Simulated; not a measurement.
# Spin waves in Fe

Fe, orthorhombic, space group Fmmm (No. 69), a = 2.997 Å, b = 3.883 Å and c = 3.930 Å. Magnons computed with PBEsol, from exchange couplings between the atomic moments.

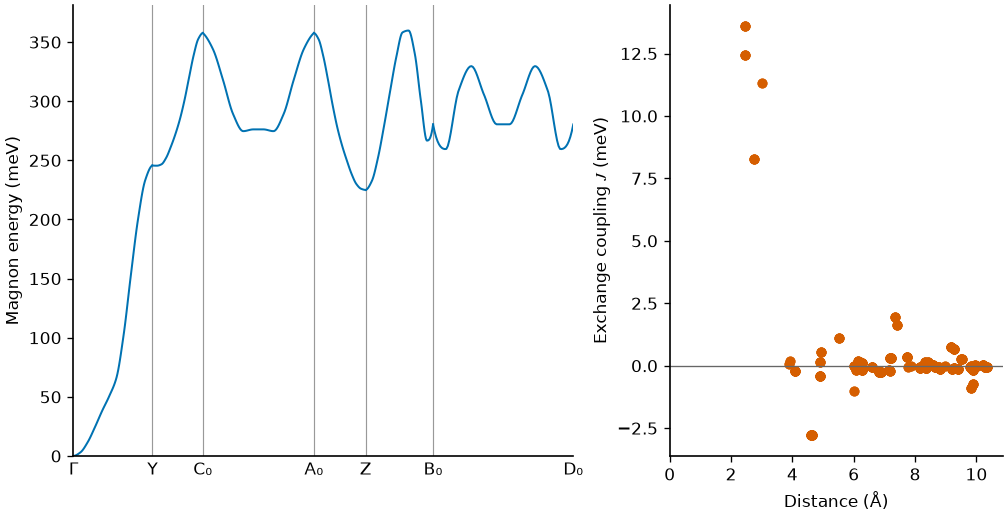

The order computed is ferromagnetic, with moments of 2.23 μB on Fe. It is the lowest of the few orders that were tried for this material, which needn't be the order found in nature. The one branch reaches up to 359.8 meV, between B₀ and Z, about 36 % of the way from B₀. From Γ towards Y the energy starts as the square of the wavevector, as it should in a ferromagnet. The right-hand panel shows the strongest couplings. The largest, 13.6 meV between Fe atoms 2.45 Å apart, favours parallel moments. Energies are minus the sum of J e·e′ over all pairs, each counted twice, with unit vectors e. Spin–orbit coupling, which would open a small gap at Γ, and the damping by electron–hole excitations are left out. In a metal that damping can wash out the upper part of the spectrum.

This is not the usual form of Fe, which has the space group Im3̄m.

Run time: 9.5 min on 4 threads of Intel Xeon Platinum 8223CL at 3.00GHz (Skylake/Cascade Lake), shared host (SCF, exchange couplings and bands, from a saved state, PBEsol, spin-polarised, Fe, 1 atom, k-mesh 20×20×20, cutoff 420 eV). The earlier runs whose files it reads are not counted.
